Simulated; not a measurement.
# Single-point calculation, with input and output: Li$_{24}$Nb$_{6}$O$_{23}$ (part 1 of 2)

- system: Li$_{24}$Nb$_{6}$O$_{23}$ (defect cell, 53 atoms in the cell)
- method: DFT PBE, scalar-relativistic, plane waves, PAW, spin-polarised

The structure derives from a Materials Project entry.

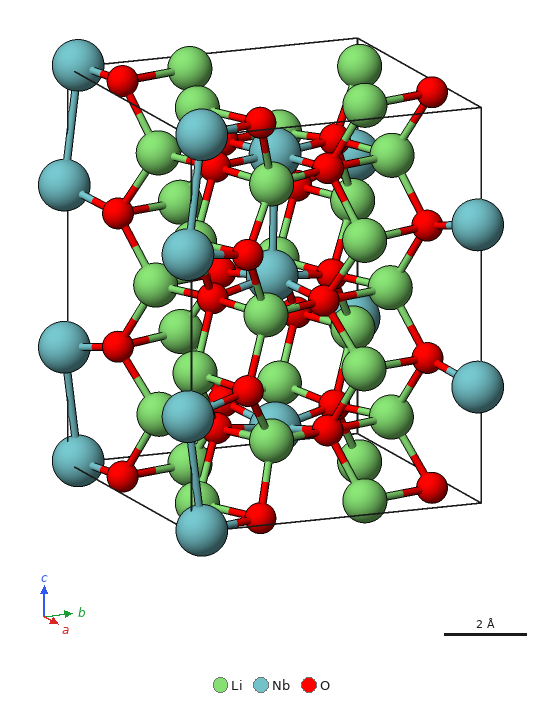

*The structure as given in the input (ball-and-stick view of the cell of the calculation, seen slightly off an axis). An atom can appear more than once, as a periodic image.*

### Summary

| quantity | value |
| --- | --- |
| outcome | converged |
| electrons treated | 288 |
| free energy | −45330.4670 eV |
| Fermi energy | 6.827 eV |
| gap on the k-point mesh | 0.36 eV |
| net moment of the cell | 0.00 μB |
| integrated absolute moment | 2.29 μB |
| largest force (length of the vector) | 0.017 eV/Å |
| hardware | 4 threads of Arm Neoverse V2, 24 GiB of memory available, shared host |
| wall time | 2.8 min (CPU time 11 min) |
| peak memory | 2.7 GiB |

### Input file
```yaml
crystal:
  lattice:
    - [7.732884, 0.0, 0.0]
    - [0.0, 7.732884, 0.0]
    - [0.0, 0.0, 10.000422]
  atoms:
    - { symbol: Li, position: [0.1607314613, 0.3527489848, -0.0003247837] }
    - { symbol: Li, position: [0.1564750368, 0.3240534751, 0.3362661919] }
    - { symbol: Li, position: [0.6581405079, 0.835951669, 0.1696678356] }
    - { symbol: Li, position: [0.1552924448, 0.3220212799, 0.6630164574] }
    - { symbol: Li, position: [0.6648326097, 0.8292613681, 0.4983871785] }
    - { symbol: Li, position: [0.6596249428, 0.837536916, 0.8315557389] }
    - { symbol: Li, position: [0.3451326447, 0.8601221957, -0.0002967276] }
    - { symbol: Li, position: [0.8281296597, 0.3499240166, 0.1756857269] }
    - { symbol: Li, position: [0.3375095174, 0.8397232951, 0.3384258113] }
    - { symbol: Li, position: [0.8404130314, 0.3254323946, 0.4985108808] }
    - { symbol: Li, position: [0.3360058363, 0.8400183501, 0.660228558] }
    - { symbol: Li, position: [0.8314723716, 0.3488695098, 0.8260568433] }
    - { symbol: Li, position: [0.650124058, 0.1698693724, 8.84167e-05] }
    - { symbol: Li, position: [0.1743781507, 0.6559293573, 0.1839370256], spin: 0.2 }
    - { symbol: Li, position: [0.6724722847, 0.1523221112, 0.3345686807] }
    - { symbol: Li, position: [0.1710686141, 0.6493187862, 0.4981213136] }
    - { symbol: Li, position: [0.6751945861, 0.1497942634, 0.665610949] }
    - { symbol: Li, position: [0.17184306, 0.6573982276, 0.8185501662], spin: 0.2 }
    - { symbol: Li, position: [0.3382080195, 0.1706751996, 0.1704161495] }
    - { symbol: Li, position: [0.8255743381, 0.6730599471, -0.0005021325], spin: 0.2 }
    - { symbol: Li, position: [0.3399232204, 0.1584775919, 0.4982079137] }
    - { symbol: Li, position: [0.8418356815, 0.663127534, 0.3367874658] }
    - { symbol: Li, position: [0.3376028841, 0.1681822995, 0.8313007602] }
    - { symbol: Li, position: [0.8445506705, 0.6642126312, 0.6619438769] }
    - { symbol: Nb, position: [-0.0145437487, 0.0420050452, 0.0002122101], spin: 0.06 }
    - { symbol: Nb, position: [0.0039499582, -0.0135719324, 0.294926879] }
    - { symbol: Nb, position: [0.4974499516, 0.5037534656, 0.1391054928], spin: -0.15 }
    - { symbol: Nb, position: [0.004728006, -0.0140782371, 0.7050057183] }
    - { symbol: Nb, position: [0.5048162628, 0.4898541623, 0.526578274], spin: -0.16 }
    - { symbol: Nb, position: [0.4982858891, 0.5027755125, 0.8325072018] }
    - { symbol: O, position: [0.5751327175, 0.2672868524, 0.1698034966] }
    - { symbol: O, position: [0.0814598355, 0.753655692, 0.3393196477] }
    - { symbol: O, position: [0.5813027253, 0.2520083848, 0.5003804786] }
    - { symbol: O, position: [0.0828778471, 0.7535176467, 0.6597568738] }
    - { symbol: O, position: [0.575971459, 0.2622894842, 0.8312723211] }
    - { symbol: O, position: [0.2606672283, 0.4252477281, 0.1703113612] }
    - { symbol: O, position: [0.7550947062, 0.9348460304, 0.0003410996] }
    - { symbol: O, position: [0.2664387012, 0.412859863, 0.4990833952] }
    - { symbol: O, position: [0.7660531937, 0.9145219148, 0.3320436469] }
    - { symbol: O, position: [0.2571945837, 0.4244363969, 0.8296291726] }
    - { symbol: O, position: [0.7671754823, 0.9133642577, 0.6669961402] }
    - { symbol: O, position: [0.2339649588, 0.0894943739, 0.0005779093] }
    - { symbol: O, position: [0.2380870458, 0.0715673827, 0.3310427808] }
    - { symbol: O, position: [0.7329993875, 0.5838989191, 0.1678629219] }
    - { symbol: O, position: [0.2384016268, 0.0716070485, 0.6681030615] }
    - { symbol: O, position: [0.7421294777, 0.566853258, 0.4989334563] }
    - { symbol: O, position: [0.7377410527, 0.5837056262, 0.831527402] }
    - { symbol: O, position: [0.9137593061, 0.2747876511, 0.0008429118] }
    - { symbol: O, position: [0.4169857493, 0.7420024609, 0.1643018148] }
    - { symbol: O, position: [0.9232539861, 0.2274733424, 0.327550952] }
    - { symbol: O, position: [0.4281985576, 0.7286489052, 0.4984643062] }
    - { symbol: O, position: [0.9233275264, 0.2266330802, 0.671950151] }
    - { symbol: O, position: [0.4173455178, 0.7436538589, 0.8360681351] }
magnetization:
  spin_polarized: true
basis:
  ecutwfc: 420
  fft_grid_basis: typed
kpoints:
  mp_grid: { grid: [2, 2, 1] }
hamiltonian:
  xc: pbe
  pseudopotentials: { kind: paw }
scf:
  occupations: { method: gaussian, width: 0.05 }
output:
  forces: true
  stress: false
  eigenvalues: true
  bader: true
  write_density: true
  volumetric_format: npy
  populations: true
```

Command:
```bash
dft run input.yaml --threads 4 --pin off --max-ram 10240MiB --backend cpu --events-out ev --progress --plain --runs-dir out
```

### Log
```
Engine: dft, aarch64-unknown-linux-gnu
Pseudopotentials: kind: paw
Pseudopotential: Li, paw, valence charge 3, recommended cutoff 420 eV (normal), Li.paw
Pseudopotential: Nb, paw, valence charge 13, recommended cutoff 420 eV (normal), Nb.paw
Pseudopotential: O, paw, valence charge 6, recommended cutoff 420 eV (normal), O.paw
Functional definition: PBE
  parameter kappa = 0.804
  parameter beta = 0.06672455060314922
  exchange = pbe_x(kappa = kappa, mu = beta*pi^2/3)
  correlation = pbe_c(beta = beta)
Crystal: 53 atoms, lattice volume = 598.000 Å³
Basis set: ecut = 420 eV, 11677 PW (Γ), exchange–correlation on 108×108×144 points (8 copies of the dense FFT grid, shifted against one another)
Bands: 198, of which v1, the nominal top of the filled ones, is band 144 counted from 1 (143 counted from 0)
Symmetry: 1 space group operations
Space group: P1 (ITA 1), of the structure as read, at distance tolerance 8.4e-5 Å
Magnetic group: BNS 1.1 (UNI 1), of the structure as read, at distance tolerance 8.4e-5 Å
k-points: 4
Non-local potential: Li, projectors of the file, l = 0: 3, l = 1: 2, l = 2: 1
Non-local potential: Nb, projectors of the file, l = 0: 3, l = 1: 2, l = 2: 2, l = 3: 1
Non-local potential: O, projectors of the file, l = 0: 2, l = 1: 2, l = 2: 1
PAW form: soft (Blöchl's): semilocal exchange-correlation on the pseudo side does not see the compensation charge
PAW one-centre angular grid: Li, 110 points (default); XC on 64 Gauss nodes
PAW one-centre angular grid: Nb, 590 points (default); XC on 64 Gauss nodes
PAW one-centre angular grid: O, 110 points (default); XC on 64 Gauss nodes
Initial density: superposition of atomic densities (chi_scale 0.1, normalization cell, long waves kept (reshape's long-wave potential 0.53 eV rms))
Starting moments: Σ|m| = 0.97 μB on 6 of 53 sites
Initial wavefunctions: pseudopotential atomic-orbital guess
Functional: x = pbe(κ = 0.804, μ = 0.2195149727645171), c = pbe(β = 0.06672455060314922)
SCF iter   1: F=—  HF=-45334.171165 eV  |F-HF|=—  |Δ(HF+E_count)|=         —  Δρ=2.95e-2 (↑2.88e-2 ↓2.95e-2)  dr2=3.16e1  dr2_m=1.01e-2  M=0.000 μB ∫|m|=0.176 μB  β_m=0.30  ethr=3.10e-3  ⟨swp⟩=5.4  Hψ=5754  notcnv=0  defer=162
Mixer restart at iter 1: flushing history
preconditioner: auto → Resta (q_TF=auto, 2.415 Å⁻¹)  ε∞=4.0  [insulator: Δε(μ)=0.286 eV  Ē_g=12.164 eV  σ=0.050 eV  W_gap=1.00  n_scr=134 (ndim 8)  ℏωp=21.0 eV  f_vac=0.000  D(μ)=0.00/eV (n_scr^D=0)  ε∞_Penn≈4.0]
spin=Collinear: Resta preconditioning applied to the charge; magnetization (m = ρ↑ − ρ↓) channel mixes plain (no charge-response kernel on spin).
SCF iter   2: F=—  HF=-45331.121776 eV  |F-HF|=—  |Δ(HF+E_count)|=    3.05e0  Δρ=2.05e-2 (↑1.95e-2 ↓2.05e-2)  dr2=8.84e0  dr2_m=7.59e-2  M=-0.498 μB ∫|m|=1.258 μB  β_m=0.43  ethr=3.10e-3  ⟨swp⟩=3.0  Hψ=2597  notcnv=0  defer=392
preconditioner: auto → Kerker (q_TF=auto, 2.415 Å⁻¹)  [metal: Δε(μ)=0.041 eV  Ē_g=11.936 eV  σ=0.050 eV  W_gap=0.44  n_scr=134 (ndim 8)  ℏωp=21.0 eV  f_vac=0.000  D(μ)=10.96/eV (n_scr^D=64)]
spin=Collinear: Kerker preconditioning applied to the charge; magnetization (m = ρ↑ − ρ↓) channel mixes plain (no charge-response kernel on spin).
SCF iter   3: F=—  HF=-45330.460283 eV  |F-HF|=—  |Δ(HF+E_count)|=   6.61e-1  Δρ=1.13e-2 (↑1.06e-2 ↓1.13e-2)  dr2=3.21e0  dr2_m=1.78e-2  M=-0.104 μB ∫|m|=1.662 μB  β_m=0.67  ethr=3.07e-3  ⟨swp⟩=2.0  Hψ=1761  notcnv=0  defer=389
SCF iter   4: F=—  HF=-45330.395451 eV  |F-HF|=—  |Δ(HF+E_count)|=   6.48e-2  Δρ=3.36e-3 (↑3.36e-3 ↓3.36e-3)  dr2=4.57e-1  dr2_m=4.54e-3  M=-0.000 μB ∫|m|=2.131 μB  β_m=0.71  ethr=1.11e-3  ⟨swp⟩=2.8  Hψ=2304  notcnv=0  defer=376
SCF iter   5: F=—  HF=-45330.426454 eV  |F-HF|=—  |Δ(HF+E_count)|=   3.10e-2  Δρ=2.00e-3 (↑2.00e-3 ↓1.97e-3)  dr2=1.39e-1  dr2_m=1.27e-3  M=-0.000 μB ∫|m|=2.223 μB  β_m=0.77  ethr=1.59e-4  ⟨swp⟩=2.6  Hψ=2578  notcnv=0  defer=355
preconditioner: auto → Resta (q_TF=auto, 2.415 Å⁻¹)  ε∞=4.1  [insulator: Δε(μ)=0.284 eV  Ē_g=11.896 eV  σ=0.050 eV  W_gap=1.00  n_scr=134 (ndim 8)  ℏωp=21.0 eV  f_vac=0.020  D(μ)=0.00/eV (n_scr^D=0)  ε∞_Penn≈4.1]
spin=Collinear: Resta preconditioning applied to the charge; magnetization (m = ρ↑ − ρ↓) channel mixes plain (no charge-response kernel on spin).
SCF iter   6: F=—  HF=-45330.459055 eV  |F-HF|=—  |Δ(HF+E_count)|=   3.26e-2  Δρ=1.03e-3 (↑1.00e-3 ↓1.03e-3)  dr2=3.69e-2  dr2_m=1.02e-4  M=-0.000 μB ∫|m|=2.264 μB  β_m=0.83  ethr=4.83e-5  ⟨swp⟩=2.0  Hψ=2372  notcnv=0  defer=355
SCF iter   7: F=—  HF=-45330.466914 eV  |F-HF|=—  |Δ(HF+E_count)|=   7.86e-3  Δρ=6.54e-4 (↑6.54e-4 ↓6.28e-4)  dr2=1.05e-2  dr2_m=2.67e-5  M=-0.000 μB ∫|m|=2.278 μB  β_m=0.78  ethr=1.28e-5  ⟨swp⟩=2.0  Hψ=2400  notcnv=0  defer=356
SCF iter   8: F=—  HF=-45330.466843 eV  |F-HF|=—  |Δ(HF+E_count)|=   7.05e-5  Δρ=3.65e-4 (↑3.48e-4 ↓3.65e-4)  dr2=3.06e-3  dr2_m=8.76e-6  M=-0.000 μB ∫|m|=2.281 μB  β_m=0.69  ethr=3.65e-6  ⟨swp⟩=2.0  Hψ=2400  notcnv=0  defer=356
SCF iter   9: F=—  HF=-45330.466866 eV  |F-HF|=—  |Δ(HF+E_count)|=   2.30e-5  Δρ=1.03e-4 (↑9.53e-5 ↓1.03e-4)  dr2=3.34e-4  dr2_m=3.51e-6  M=-0.000 μB ∫|m|=2.281 μB  β_m=0.81  ethr=1.06e-6  ⟨swp⟩=2.0  Hψ=2161  notcnv=0  defer=356
SCF iter  10: F=—  HF=-45330.467039 eV  |F-HF|=—  |Δ(HF+E_count)|=   1.73e-4  Δρ=8.71e-5 (↑8.71e-5 ↓8.68e-5)  dr2=1.83e-4  dr2_m=6.39e-7  M=-0.000 μB ∫|m|=2.281 μB  β_m=0.69  ethr=1.16e-7  ⟨swp⟩=2.0  Hψ=2396  notcnv=0  defer=356
SCF iter  11: F=—  HF=-45330.467030 eV  |F-HF|=—  |Δ(HF+E_count)|=   9.08e-6  Δρ=3.19e-5 (↑3.19e-5 ↓3.03e-5)  dr2=3.28e-5  dr2_m=1.06e-7  M=-0.000 μB ∫|m|=2.281 μB  β_m=0.64  ethr=6.36e-8  ⟨swp⟩=2.0  Hψ=2335  notcnv=0  defer=356
SCF iter  12: F=—  HF=-45330.467043 eV  |F-HF|=—  |Δ(HF+E_count)|=   1.35e-5  Δρ=1.23e-5 (↑1.20e-5 ↓1.23e-5)  dr2=4.24e-6  dr2_m=4.22e-8  M=-0.000 μB ∫|m|=2.281 μB  β_m=0.74  ethr=1.14e-8  ⟨swp⟩=2.0  Hψ=2396  notcnv=0  defer=356
SCF iter  13: F=—  HF=-45330.467047 eV  |F-HF|=—  |Δ(HF+E_count)|=   3.75e-6  Δρ=1.03e-5 (↑1.03e-5 ↓9.99e-6)  dr2=2.38e-6  dr2_m=5.05e-9  M=-0.000 μB ∫|m|=2.281 μB  β_m=0.64  ethr=1.47e-9  ⟨swp⟩=2.0  Hψ=2582  notcnv=0  defer=356
SCF iter  14: F=—  HF=-45330.467047 eV  |F-HF|=—  |Δ(HF+E_count)|=   1.29e-7  Δρ=2.32e-6 (↑2.24e-6 ↓2.32e-6)  dr2=1.24e-7  dr2_m=3.38e-9  M=-0.000 μB ∫|m|=2.281 μB  β_m=0.70  ethr=8.26e-10  ⟨swp⟩=2.0  Hψ=2207  notcnv=0  defer=356
SCF iter  15: F=—  HF=-45330.467047 eV  |F-HF|=—  |Δ(HF+E_count)|=   9.32e-8  Δρ=1.51e-6 (↑1.51e-6 ↓1.46e-6)  dr2=5.18e-8  dr2_m=6.20e-10  M=-0.000 μB ∫|m|=2.281 μB  β_m=0.66  ethr=3.47e-11  ⟨swp⟩=9.4  Hψ=7741  notcnv=0
SCF iter  16: F=-45330.467047 eV  HF=-45330.467047 eV  |F-HF|=1.38e-8  |Δ(HF+E_count)|=   1.09e-8  Δρ=7.89e-7 (↑7.11e-7 ↓7.89e-7)  dr2=2.15e-8  dr2_m=1.32e-10  M=-0.000 μB ∫|m|=2.281 μB  ethr=1.80e-11  ⟨swp⟩=3.0  Hψ=3504  notcnv=0
SCF 1 converged in 16 iterations: F = -45330.467047 eV  dr2 = 2.15e-8
  greatest PAW one-centre occupation: 1.000 electrons in one spin orbital (limit 2), on the Li atom at site 13 (counted from 0), in its partial waves of l = 0
```

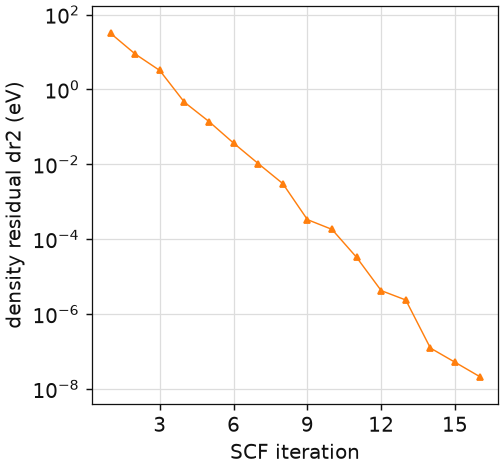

*Convergence of the self-consistent field: density residual dr2 against the SCF iteration.*

The residual falls at every step.

```
SCF converged after 16 iterations
Magnetization: -0.0000 μB (144.0000 up, 144.0000 down)
Absolute magnetization: 2.2925 μB (∫|ρ↑−ρ↓|, with the PAW one-centre terms)
Spin contamination: 0.9979 ħ² per cell (⟨S²⟩ above its minimum at these occupations)
Per-site moments (μB) at R_I (Å): [(0.0008293049139217009, 0.7993924192976026), (0.00016172496200237704, 0.8060000296604474), (-6.0877185212774005e-5, 0.7937072952509582), (5.950173962305206e-5, 0.8008919637761627), (-1.2296258887805725e-5, 0.8056539780341898), (1.881128699775113e-5, 0.7981339060946585), (0.005797127988112823, 0.8041997431823329), (0.00015831583260379992, 0.7981847107198449), (0.00013188475334565444, 0.8031583228877648), (0.000465389790644163, 0.8153696085719149), (3.0517297019952978e-5, 0.8023104343771795), (0.0002975678293954017, 0.8012593684553031), (0.00014843548767140913, 0.7923533242402138), (0.008962505132055362, 0.7719320365223776), (0.00010078253505299654, 0.808420676317376), (0.0009161879073531476, 0.7884184670921229), (-2.2256328089898035e-5, 0.8092506449451357), (0.010157471775116049, 0.7769353106936895), (-6.433235316832121e-5, 0.8006203485591922), (0.01153253136133749, 0.7999096787783295), (-1.4790040461475132e-5, 0.8111121851723421), (5.34745068583551e-5, 0.8017866595261529), (7.776918081534766e-5, 0.8051416985888298), (-6.735611012606846e-5, 0.8095471016712005), (0.05702898712721163, 0.7769596154942786), (0.00532510155175239, 0.8037237359789274), (-0.15060740640116543, 0.8024773065802738), (0.006489976667504074, 0.8040822739877957), (-0.16179038589961825, 0.8039634727992344), (0.019394875903076453, 0.8061534950739299), (0.009054199818157818, 0.802451433467106), (0.01780098197389965, 0.7719320365223776), (0.009493964288501473, 0.8042422788099396), (0.016800073877388366, 0.7769353106936895), (-0.02794245408352676, 0.7923533242402138), (0.012456133220373512, 0.7876344453914094), (0.012413810954951835, 0.8104233945121398), (0.00977885049428699, 0.8070691544406122), (-0.00013679305054413703, 0.7937072952509582), (-0.019433749667247917, 0.7927275439812966), (-0.00034366622879171486, 0.7981339060946585), (0.012999789327325212, 0.8070422558941653), (0.0002660031262006467, 0.8006203485591922), (0.012539182685313281, 0.8024773065802738), (-3.7627770635106e-5, 0.8023104343771795), (0.009887163895922858, 0.8017866595261529), (-0.01569835827373704, 0.7999096787783295), (0.025375231967724673, 0.7769596154942786), (0.01383880073275372, 0.8088481606341006), (0.009821197613736716, 0.7981847107198449), (0.009603892874995726, 0.8031583228877648), (0.010071253608918581, 0.8008919637761627), (-0.01271890960737174, 0.8041997431823329)]
Free energy (F): -45330.467047 eV
Harris-Foulkes:  -45330.467047 eV  (|F-HF|=1.38e-8)
Internal energy: -45330.467047 eV  (E = F + TS)
E sigma→0 (E₀):  -45330.467047 eV
Entropy (-TS):   -0.000000 eV (-0.000 meV/atom)
Fermi energy:    6.826867 eV
--- Per-component energies (eV) ---
  E_band       = -3555.992216
  E_kinetic    = 6942.189512
  E_local      = -20192.910836  (includes V_loc(G=0)·N_el)
  E_nonlocal   = 1007.361910
  E_hartree    = 7123.558110
  E_xc         = -3025.934890
  E_vxc        = -3797.036377  (∫ρ·V_xc dr)
  E_paw        = -22573.775896  (= ΣΔE_a)
  E_vpaw       = -1762.769428  (= ΣTr[D̂ρ^β])
  E_aug_tail   = 0.056579  (compensation charges beyond the density's cutoff)
  E_ewald      = -14611.011536
  E_smearing   = -0.000000  (= −TS)
  E_closure    = -0.000000  (closes the sum)
  Σ components = -45330.467047   (vs F -45330.467047, Δ=0.00e0)
--- Forces (eV/Å), atoms counted from 1 ---
  atom   1  Li     0.00420215     0.00222447    -0.00050782
  atom   2  Li     0.00005785    -0.00089031    -0.00345593
  atom   3  Li     0.00380838     0.00099233    -0.00076840
  atom   4  Li    -0.00079742    -0.00318041     0.00197044
  atom   5  Li     0.00856771     0.00015210    -0.00517657
  atom   6  Li     0.00204042     0.00060907     0.00040289
  atom   7  Li     0.00024420    -0.00025378     0.00663463
  atom   8  Li    -0.00209106     0.00122292    -0.00083262
  atom   9  Li     0.00109779    -0.00295353    -0.00079183
  atom  10  Li     0.00222796    -0.00185811    -0.00323793
  atom  11  Li    -0.00248181     0.00028575    -0.00506808
  atom  12  Li     0.00458221    -0.00328272     0.00311097
  atom  13  Li     0.00364314     0.00501434     0.00564555
  atom  14  Li    -0.00437167     0.00085100    -0.00293283
  atom  15  Li     0.00022330     0.00299761    -0.00338782
  atom  16  Li     0.00012076     0.00323561     0.00135957
  atom  17  Li     0.00089142    -0.00069762     0.00412716
  atom  18  Li    -0.01083922    -0.00408709     0.00069758
  atom  19  Li     0.00313485     0.00690600    -0.00442000
  atom  20  Li     0.00551510     0.00080976     0.01187338
  atom  21  Li    -0.00130129     0.00171838    -0.00438494
  atom  22  Li    -0.00074217    -0.00381081    -0.00179528
  atom  23  Li    -0.00281321     0.00246766     0.00426132
  atom  24  Li    -0.00143845    -0.00011088    -0.00045038
  atom  25  Nb     0.00652977    -0.01186126     0.00174664
  atom  26  Nb    -0.00783858     0.01036414    -0.00549878
  atom  27  Nb    -0.00570505    -0.01052356    -0.00358843
  atom  28  Nb    -0.00914635     0.01276627    -0.00594048
  atom  29  Nb    -0.00497084    -0.00105059     0.00387305
  atom  30  Nb    -0.00982106    -0.00910686     0.00352038
  atom  31  O     -0.00108010    -0.00134352    -0.00382641
  atom  32  O     -0.00614374     0.00826926     0.00935467
  atom  33  O      0.00169742     0.00338059     0.00058601
  atom  34  O      0.00619520    -0.00907539    -0.00262449
  atom  35  O     -0.00186335    -0.00003079    -0.00316006
  atom  36  O     -0.00354521    -0.00298324    -0.00650260
  atom  37  O     -0.00769738    -0.00773316     0.00049253
  atom  38  O      0.00433423     0.00106415     0.00037964
  atom  39  O      0.00637894    -0.00142827     0.00372815
  atom  40  O      0.00969674     0.00154700     0.00285899
  atom  41  O      0.00052231    -0.00170770     0.00418551
  atom  42  O      0.00063987     0.00858793    -0.00246058
  atom  43  O      0.00000545    -0.00197978     0.00637720
  atom  44  O      0.00777624     0.00368645    -0.00181289
  atom  45  O      0.00223064    -0.00081537     0.00193313
  atom  46  O     -0.00676286     0.00215142    -0.00088935
  atom  47  O     -0.00240735     0.00118112    -0.00735046
  atom  48  O     -0.00528372     0.00221491    -0.00499419
  atom  49  O      0.00229998     0.00704453     0.00066689
  atom  50  O      0.00337827    -0.01350850     0.00535465
  atom  51  O      0.00018262    -0.00597471     0.00487548
  atom  52  O     -0.00276450     0.00603509    -0.00083891
  atom  53  O      0.00968965     0.00244521    -0.00330979
  max |Σ_I F_I| component: 2.29e-5 eV/Å
```
